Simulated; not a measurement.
# CH₅Al (triplet): one geometry, many settings at a displaced geometry (v1)

What do other methods and options give for CH₅Al (triplet) at this geometry, and how long do they take?

Computed with an electronic-structure code, Gaussian basis. Level: the settings change from run to run.

23 further runs of the same task are left out: 10 that didn't finish, 13 set aside as unsound or not needed. Runs told in other sessions of the task aren't counted.

## 1. The geometry

The geometry is a PBE0/def2-TZVP stationary point (not a proven minimum) with its atoms shifted at random (size 0.040 Å).

7 atoms, charge 0, spin multiplicity 3.

Atoms are counted from 1 here; the program's logs count them from 0.

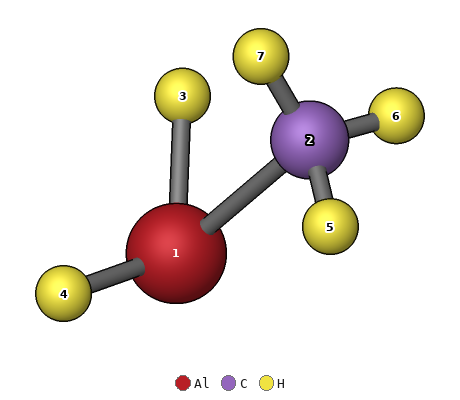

The structure; aluminium red, carbon purple, hydrogen yellow; atoms are numbered from 1 in the order of the file.

## 2. BCCD on ROHF/cc-pVDZ

The input, in.yaml:

```yaml
crystal:
  periodic: [false, false, false]
  atoms:
    - {symbol: Al, position_ang: [-0.072371, 0.047228, 0.788770]}
    - {symbol: C, position_ang: [0.036200, -0.086949, -1.460548]}
    - {symbol: H, position_ang: [0.835681, 1.364621, 0.124884]}
    - {symbol: H, position_ang: [0.740324, -1.200503, 1.316258]}
    - {symbol: H, position_ang: [-0.556393, -1.044930, -1.445265]}
    - {symbol: H, position_ang: [-0.596083, 0.711766, -1.906558]}
    - {symbol: H, position_ang: [1.082401, -0.059110, -1.799874]}
basis:
  gaussian: {orbitals: cc-pVDZ}
magnetization: {spin_polarized: false, initial_magnetization: 2}
hamiltonian: {pseudopotentials: {relativity: none}}
correlation: {method: bccd, electrons: valence, diis_vectors: 4}
accuracy: high
scf: {lower_state_search: light}
```

The run is started by

```
$ dft run in.yaml --threads 1 --pin off --events-out ev --progress --plain --max-ram 2393MiB
```

The log of the run, cut to the lines that bear on the results:

```text
Functional definition: HF
  name "HF"
  cite "Fock, Z. Phys. 61, 126 (1930) doi:10.1007/BF01340294"
  parent pbe
[...]
1349 factors; integrals over basis functions are off by at most 3.6e-9 eV
[...]
mean field -7689.01960775 eV, -282.5662587800 hartree, gradient 6.2e-8 eV, S^2 2.000000; 1 other end points of the search recorded, 0 dependent functions left out
6 core orbitals not correlated: weight in the atoms' cores, before any rotation towards them, 1.000 or more for the frozen orbitals, at most 0.000 for the correlated occupied ones
reference -7689.01960775 eV, -282.5662587800 hartree; 7, 5 occupied and 44, 46 virtual orbitals, 1349 factors
second order -5.45703719 eV of doubles, -0.08551512 eV of singles
cycle   1  -6.35748321 eV  change   -8.1e-1 eV  update   7.8e-2
[...]
cycle  29  -6.69780802 eV  change  -1.1e-10 eV  update  8.0e-10
Total energy: -7695.71741577 eV, -282.8123986848 hartree
```

Wall time 8.5 s (1 thread of AMD EPYC 7B13, shared host); peak memory 0.41 GiB.

From the report: correlation -6.6978 eV; largest double amplitude 0.04.

## 3. BCCD(T) on ROHF/cc-pVDZ

Edit in.yaml of step 2 so:

```diff
@@ -11,7 +11,5 @@
 basis:
-  gaussian: {orbitals: cc-pVDZ}
+  gaussian: {orbitals: cc-pVDZ, fitting: {mean_field: def2-universal-jkfit}, point_charges: [{charge: -1.00, position_ang: [4.856, -0.884, -0.877]}]}
 magnetization: {spin_polarized: false, initial_magnetization: 2}
-hamiltonian: {pseudopotentials: {relativity: none}}
-correlation: {method: bccd, electrons: valence, diis_vectors: 4}
-accuracy: high
-scf: {lower_state_search: light}
+correlation: {method: bccd_t, electrons: outside_noble_gas, diis_vectors: 4}
+scf: {lower_state_search: off}
```

Launched as before.

The log of the run, cut to the lines that bear on the results:

```text
Functional definition: HF
  name "HF"
  cite "Fock, Z. Phys. 61, 126 (1930) doi:10.1007/BF01340294"
  parent pbe
[...]
293 factors; integrals over basis functions are off by at most 4.2e-1 eV
[...]
mean field -7689.06003073 eV, -282.5677442973 hartree, gradient 1.6e-6 eV, S^2 2.000000; 0 other end points of the search recorded, 0 dependent functions left out
6 core orbitals not correlated: weight in the atoms' cores, before any rotation towards them, 1.000 or more for the frozen orbitals, at most 0.000 for the correlated occupied ones
reference -7689.06003073 eV, -282.5677442973 hartree; 7, 5 occupied and 44, 46 virtual orbitals, 293 factors
second order -5.45733164 eV of doubles, -0.08687664 eV of singles
cycle   1  -6.36689949 eV  change   -8.2e-1 eV  update   7.8e-2
[...]
cycle  14  -6.71244013 eV  change    1.4e-6 eV  update   7.9e-6
perturbative correction -0.17966054 eV, -0.0066024031 hartree
Total energy: -7695.95213140 eV, -282.8210243253 hartree
Checks for a lower state left out: stability, starts, cluster_reference, orbital_swaps, neighbouring_geometries, increment
```

Wall time 2 s (1 thread of AMD EPYC 7B13, shared host).

From the report: correlation -6.8921 eV; largest double amplitude 0.04.

## 4. BCCD(T)/6-31G*

Edit in.yaml of step 3 so:

```diff
@@ -11,5 +11,5 @@
 basis:
-  gaussian: {orbitals: cc-pVDZ, fitting: {mean_field: def2-universal-jkfit}, point_charges: [{charge: -1.00, position_ang: [4.856, -0.884, -0.877]}]}
+  gaussian: {orbitals: "6-31G*"}
 magnetization: {spin_polarized: false, initial_magnetization: 2}
-correlation: {method: bccd_t, electrons: outside_noble_gas, diis_vectors: 4}
-scf: {lower_state_search: off}
+hamiltonian: {xc: {name: PBE}}
+correlation: {method: bccd_t, electrons: valence}
```

Launched as before.

The log of the run, cut to the lines that bear on the results:

```text
Functional definition: PBE
  name "PBE"
  cite "Perdew, Burke & Ernzerhof, Phys. Rev. Lett. 77, 3865 (1996) doi:10.1103/PhysRevLett.77.3865"
  parent pbe
[...]
467 factors; integrals over basis functions are off by at most 6.3e-4 eV
[...]
mean field -7705.68660389 eV, -283.1787595909 hartree, gradient 8.1e-6 eV, S^2 2.000000; 0 other end points of the search recorded, 0 dependent functions left out
[...]
6 core orbitals not correlated: weight in the atoms' cores, before any rotation towards them, 1.000 or more for the frozen orbitals, at most 0.000 for the correlated occupied ones
reference -7687.87374166 eV, -282.5241489781 hartree; 7, 5 occupied and 31, 33 virtual orbitals, 467 factors
second order -5.01775530 eV of doubles, -0.38398896 eV of singles
cycle   1  -5.83010333 eV  change   -4.3e-1 eV  update   7.6e-2
[...]
cycle  12  -6.12713584 eV  change   -1.3e-6 eV  update   1.1e-5
perturbative correction -0.15651984 eV, -0.0057519980 hartree
Total energy: -7694.15739735 eV, -282.7550690652 hartree
```

Run time: 2.1 s. Hardware: 1 thread of AMD EPYC 7B13, shared host.

From the report: correlation -6.2837 eV; largest double amplitude 0.04.

## 5. All runs side by side

| level | correlated | functions | energy (eV) | time |
| --- | --- | --- | --- | --- |
| BCCD on ROHF/cc-pVDZ | valence | 57 | -7695.7174 | 8.5 s |
| BCCD(T) on ROHF/cc-pVDZ (beside a point charge) | outside noble gas | 57 | -7695.9521 | 2 s |
| BCCD(T)/6-31G* (on PBE orbitals) | valence | 44 | -7694.1574 | 2.1 s |

## 6. What came out

| quantity | value |
| --- | --- |
| runs | 3 |
| quickest | BCCD(T) on ROHF/cc-pVDZ (beside a point charge), 2 s |
| slowest | BCCD on ROHF/cc-pVDZ, 8.5 s |

In words: Total energies in different bases, with other cores or another treatment of relativity can't be set against each other. BCCD on ROHF/cc-pVDZ took 4 times as long as BCCD(T) on ROHF/cc-pVDZ (beside a point charge); the jobs differ in more than the method.
